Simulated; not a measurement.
# AlH₃+ (doublet): the correlation ladder at angle H2–Al1–H3 = 142.6°, aug-cc-pVDZ, part 2 of 2

Gaussian basis; aug-cc-pVDZ, core rule «outside noble gas», up to 5 orbitals frozen. The steps go on from the part before.

## Step 10: CASSCF and NEVPT2, 3 electrons in 3 orbitals

in.yaml reads:

```yaml
crystal:
  periodic: [false, false, false]
  atoms:
    - {symbol: Al, position_ang: [0.000000, 0.034889, 0.000000]}
    - {symbol: H, position_ang: [0.000000, 0.535175, -1.478007]}
    - {symbol: H, position_ang: [0.000000, 0.535160, 1.478012]}
    - {symbol: H, position_ang: [0.000000, -2.004283, -0.000010]}
basis:
  gaussian: {orbitals: aug-cc-pVDZ}
total_charge: 1
magnetization: {spin_polarized: false, initial_magnetization: 1}
correlation: {method: sc_nevpt2, electrons: outside_noble_gas, active_space: {window: {electrons: 3, orbitals: 3}}}
```

Command:

```sh
dft run in.yaml --threads 1 --pin off --events-out ev --progress --plain --max-ram 2393MiB
```

The program printed:

```text
Functional definition: HF
  name "HF"
  cite "Fock, Z. Phys. 61, 126 (1930) doi:10.1007/BF01340294"
  parent pbe
  exchange = exact_x
  correlation = 0
522 factors; integrals over basis functions are off by at most 5.7e-4 eV
mean field evaluation 1: about -6618.7896 eV, gradient 8.8e0 eV
mean field evaluation 2: about -6618.7889 eV, gradient 8.8e0 eV
mean field evaluation 4: about -6619.8671 eV, gradient 9.7e-1 eV
mean field evaluation 8: about -6619.8736 eV, gradient 2.4e-4 eV
mean field -6619.87363743 eV, -243.2758690642 hartree, gradient 2.5e-6 eV, S^2 0.750000; 0 other end points of the search recorded, 0 dependent functions left out
reference -6619.87363743 eV, -243.2758690642 hartree; 8, 7 occupied and 46, 47 virtual orbitals, 522 factors
state -6620.31950218 eV, -243.2922542915 hartree
state -6620.31950218 eV, -243.2922542915 hartree; corrected -6621.40981629 eV, -243.3323225957 hartree
Total energy: -6621.40981629 eV, -243.3323225957 hartree
```

It took 2.4 s on 1 thread of Arm Neoverse N1, shared host.

From the report: 9 determinants; active occupations 1.97, 1.00, 0.03.

## Step 11: CASSCF and MRCISD+Q, 5 electrons in 7 orbitals

in.yaml: that of step 10 with these lines changed.

```diff
@@ -11,2 +11,2 @@
 magnetization: {spin_polarized: false, initial_magnetization: 1}
-correlation: {method: sc_nevpt2, electrons: outside_noble_gas, active_space: {window: {electrons: 3, orbitals: 3}}}
+correlation: {method: fic_mrcisd_q, electrons: outside_noble_gas, active_space: {window: {electrons: 5, orbitals: 7}, shells: [{species: Al, l: s, shell: 3}, {species: Al, l: p, shell: 3}, {species: H, l: s, shell: 1}]}}
```

The command is unchanged.

The program printed:

```text
Functional definition: HF
  name "HF"
  cite "Fock, Z. Phys. 61, 126 (1930) doi:10.1007/BF01340294"
  parent pbe
  exchange = exact_x
  correlation = 0
909 factors; integrals over basis functions are off by at most 2.1e-7 eV
mean field evaluation 1: about -6618.7896 eV, gradient 8.8e0 eV
mean field evaluation 2: about -6618.7889 eV, gradient 8.8e0 eV
mean field evaluation 4: about -6619.8672 eV, gradient 9.7e-1 eV
mean field evaluation 8: about -6619.8737 eV, gradient 2.4e-4 eV
mean field -6619.87366221 eV, -243.2758699746 hartree, gradient 2.5e-6 eV, S^2 0.750000; 0 other end points of the search recorded, 0 dependent functions left out
reference -6619.87366221 eV, -243.2758699746 hartree; 8, 7 occupied and 46, 47 virtual orbitals, 909 factors
state -6620.96435585 eV, -243.3159522268 hartree
contracted CI cycle   1: correlation 0.00000000 eV, 0.0000000000 hartree, residual 7.31e0 eV
contracted CI cycle   2: correlation -0.90610454 eV, -0.0332987277 hartree, residual 1.75e0 eV
contracted CI cycle   3: correlation -0.95494702 eV, -0.0350936558 hartree, residual 4.78e-1 eV
contracted CI cycle   4: correlation -0.95790393 eV, -0.0352023200 hartree, residual 1.16e-1 eV
contracted CI cycle   5: correlation -0.95808818 eV, -0.0352090913 hartree, residual 2.82e-2 eV
contracted CI cycle   6: correlation -0.95809946 eV, -0.0352095056 hartree, residual 6.91e-3 eV
contracted CI cycle   7: correlation -0.95810010 eV, -0.0352095293 hartree, residual 1.62e-3 eV
contracted CI cycle   8: correlation -0.95810014 eV, -0.0352095306 hartree, residual 3.57e-4 eV
state -6620.96435585 eV, -243.3159522268 hartree; corrected -6621.94342475 eV, -243.3519323450 hartree
Total energy: -6621.94342475 eV, -243.3519323450 hartree
Checks for a lower state left out: starts, orbital_swaps
```

Wall time 3.6 s (1 thread of Arm Neoverse N1, shared host).

From the report: 196 determinants; active occupations 1.97, 1.96, 1.00, 0.04, 0.02, 0.01, 0.01.

## Step 12: CASSCF and NEVPT2, 5 electrons in 7 orbitals

in.yaml reads:

```yaml
crystal:
  periodic: [false, false, false]
  atoms:
    - {symbol: Al, position_ang: [0.000000, 0.034889, 0.000000]}
    - {symbol: H, position_ang: [0.000000, 0.535175, -1.478007]}
    - {symbol: H, position_ang: [0.000000, 0.535160, 1.478012]}
    - {symbol: H, position_ang: [0.000000, -2.004283, -0.000010]}
basis:
  gaussian: {orbitals: aug-cc-pVDZ}
total_charge: 1
magnetization: {spin_polarized: false, initial_magnetization: 1}
correlation: {method: sc_nevpt2, electrons: outside_noble_gas, active_space: {window: {electrons: 5, orbitals: 7}, shells: [{species: Al, l: s, shell: 3}, {species: Al, l: p, shell: 3}, {species: H, l: s, shell: 1}]}}
```

Same command.

The program printed:

```text
Functional definition: HF
  name "HF"
  cite "Fock, Z. Phys. 61, 126 (1930) doi:10.1007/BF01340294"
  parent pbe
  exchange = exact_x
  correlation = 0
909 factors; integrals over basis functions are off by at most 2.1e-7 eV
mean field evaluation 1: about -6618.7896 eV, gradient 8.8e0 eV
mean field evaluation 2: about -6618.7889 eV, gradient 8.8e0 eV
mean field evaluation 4: about -6619.8672 eV, gradient 9.7e-1 eV
mean field evaluation 8: about -6619.8737 eV, gradient 2.4e-4 eV
mean field -6619.87366221 eV, -243.2758699746 hartree, gradient 2.5e-6 eV, S^2 0.750000; 0 other end points of the search recorded, 0 dependent functions left out
reference -6619.87366221 eV, -243.2758699746 hartree; 8, 7 occupied and 46, 47 virtual orbitals, 909 factors
state -6620.96435585 eV, -243.3159522268 hartree
state -6620.96435585 eV, -243.3159522268 hartree; corrected -6621.67417484 eV, -243.3420375936 hartree
Total energy: -6621.67417484 eV, -243.3420375936 hartree
Checks for a lower state left out: starts, orbital_swaps
```

Run time: 2.2 s. Hardware: 1 thread of Arm Neoverse N1, shared host.

From the report: 196 determinants; active occupations 1.97, 1.96, 1.00, 0.04, 0.02, 0.01, 0.01.

## Step 13: Full CI

in.yaml: that of step 12 with these lines changed.

```diff
@@ -11,2 +11,2 @@
 magnetization: {spin_polarized: false, initial_magnetization: 1}
-correlation: {method: sc_nevpt2, electrons: outside_noble_gas, active_space: {window: {electrons: 5, orbitals: 7}, shells: [{species: Al, l: s, shell: 3}, {species: Al, l: p, shell: 3}, {species: H, l: s, shell: 1}]}}
+correlation: {method: fci, electrons: outside_noble_gas}
```

The command is unchanged.

The program printed:

```text
Functional definition: HF
  name "HF"
  cite "Fock, Z. Phys. 61, 126 (1930) doi:10.1007/BF01340294"
  parent pbe
  exchange = exact_x
  correlation = 0
909 factors; integrals over basis functions are off by at most 2.1e-7 eV
mean field evaluation 1: about -6618.7896 eV, gradient 8.8e0 eV
mean field evaluation 2: about -6618.7889 eV, gradient 8.8e0 eV
mean field evaluation 4: about -6619.8672 eV, gradient 9.7e-1 eV
mean field evaluation 8: about -6619.8737 eV, gradient 2.4e-4 eV
mean field -6619.87366221 eV, -243.2758699746 hartree, gradient 2.5e-6 eV, S^2 0.750000; 0 other end points of the search recorded, 0 dependent functions left out
mean field evaluation 16: about -6619.8894 eV, gradient 2.1e-1 eV
5 core orbitals not correlated: weight in the atoms' cores, before any rotation towards them, 1.000 or more for the frozen orbitals, at most 0.000 for the correlated occupied ones
reference -6619.87366221 eV, -243.2758699746 hartree; 3, 2 occupied and 46, 47 virtual orbitals, 909 factors
state -6621.94816877 eV, -243.3521066847 hartree
Total energy: -6621.94816877 eV, -243.3521066847 hartree
```

Run time: 1.8 min. Hardware: 1 thread of Arm Neoverse N1, shared host; peak memory 0.68 GiB.

From the report: 5,506,096 determinants, symmetry A1.

## Step 14: How many determinants matter

Natural occupations of the FCI state about the gap (report; correlated orbitals 1 to 10): 1.950, 1.937, 1.001, 0.037, 0.017, 0.013, 0.012, 0.008, 0.007, 0.005. The count of effectively unpaired electrons, Σ n²(2 − n)², is 1.03; a single determinant of this spin has 1.

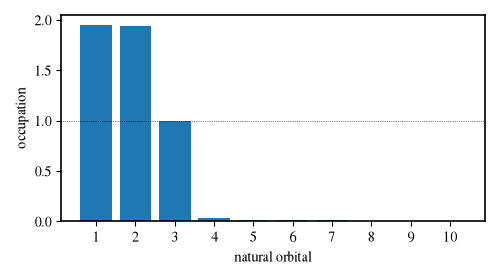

Natural occupations of the FCI state.

## Step 15: The ladder

The yardstick is full CI for this spin, exact in this basis with these frozen cores. Rows without a time come out of other runs: HF, MP2 and CCSD of CCSD(T), CCSDT of CCSDT(Q), CASSCF and MRCISD of the multireference runs. The times of RCCSD(T), UCCSD(T) include forces.

Differences are taken before rounding.

| method | energy from the lowest RHF (kJ/mol) | from FCI (kJ/mol) | time |
| --- | --- | --- | --- |
| RHF | 0.0 | +200.2 |  |
| UHF | -1.7 | +198.5 |  |
| RMP2 | -145.2 | +55.0 |  |
| UMP2 | -145.8 | +54.3 |  |
| CISD | -192.3 | +7.8 | 1.9 s |
| RCCSD | -196.6 | +3.6 |  |
| UCCSD | -196.6 | +3.5 |  |
| RCCSD(T) | -199.0 | +1.1 | 6 s |
| UCCSD(T) | -199.0 | +1.1 | 5.5 s |
| BCCD(T) | -199.1 | +1.1 | 2.8 s |
| RCCSDT | -200.1 | +0.1 |  |
| UCCSDT | -200.1 | +0.1 |  |
| RCCSDT(Q) | -200.1 | 0.0 | 28 s |
| UCCSDT(Q) | -200.1 | 0.0 | 27 s |
| CASSCF pair | -43.0 | +157.1 |  |
| NEVPT2 pair | -148.2 | +51.9 | 2.4 s |
| MRCISD pair | -194.9 | +5.3 |  |
| MRCISD+Q pair | -201.9 | -1.7 | 2.7 s |
| CASSCF valence | -105.2 | +94.9 |  |
| NEVPT2 valence | -173.7 | +26.4 | 2.2 s |
| MRCISD valence | -197.7 | +2.5 |  |
| MRCISD+Q valence | -199.7 | +0.5 | 3.6 s |
| FCI | -200.2 | 0 | 1.8 min |

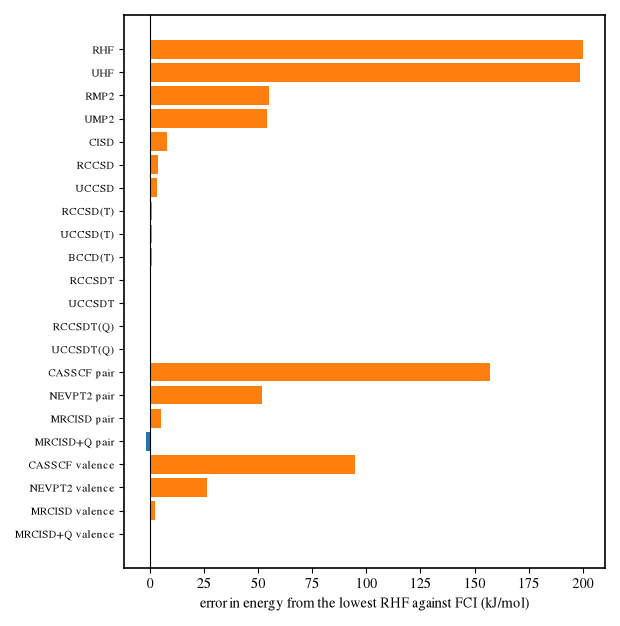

Deviations from FCI, method by method.

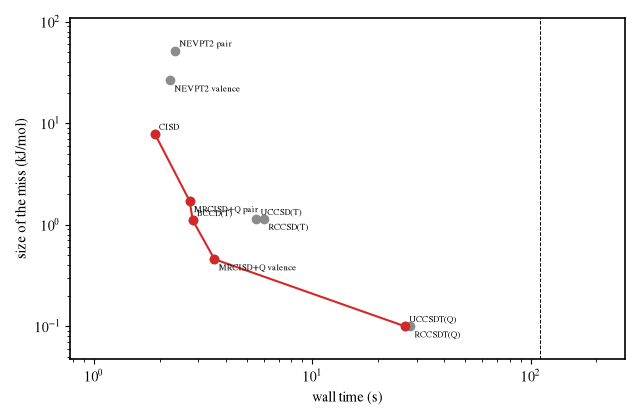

Accuracy for the time spent; red marks the levels that beat every quicker one drawn (of those quicker than the yardstick), and the dashed line is the time of FCI. Misses under 0.1 kJ/mol are drawn at that value. Times are from a shared host.

## Step 16: Results

This closing draws on all 2 parts.

| quantity | value |
| --- | --- |
| FCI below the RHF energy | -2.0745 eV |
| RMP2 from FCI | +55.0 kJ/mol |
| UMP2 from FCI | +54.3 kJ/mol |
| RCCSD from FCI | +3.6 kJ/mol |
| RCCSD(T) from FCI | +1.1 kJ/mol |
| UCCSD(T) from FCI | +1.1 kJ/mol |
| RCCSDT(Q) from FCI | 0.0 kJ/mol |
| UCCSDT(Q) from FCI | 0.0 kJ/mol |
| NEVPT2 pair from FCI | +51.9 kJ/mol |
| MRCISD+Q pair from FCI | -1.7 kJ/mol |
| NEVPT2 valence from FCI | +26.4 kJ/mol |
| levels within 1 kcal/mol (43 meV) | RCCSD, UCCSD, RCCSD(T), UCCSD(T), BCCD(T), RCCSDT, UCCSDT, RCCSDT(Q), UCCSDT(Q), MRCISD+Q pair, MRCISD valence, MRCISD+Q valence |
| T1 diagnostic | 0.024 |
| effectively unpaired electrons | 1.03 |

In words: RCCSD(T) lands +1.1 kJ/mol from the yardstick (0.6 % of the correlation energy). MRCISD+Q pair falls below full CI: the +Q correction isn't variational, and the cores differ from full CI's. One determinant dominates. Of the multireference levels listed MRCISD+Q valence comes nearest in total energy (+0.5 kJ/mol), which doesn't show that its space is the better one. These misses are within one basis, not against nature; the frozen cores of restricted and unrestricted runs differ, which can shift their rows.

UCCSDT(Q) reaches 0.0 kJ/mol from the reference in 27 s, where FCI took 1.8 min; the quickest level in the cost chart, CISD, takes 1.9 s and misses by 7.8 kJ/mol.
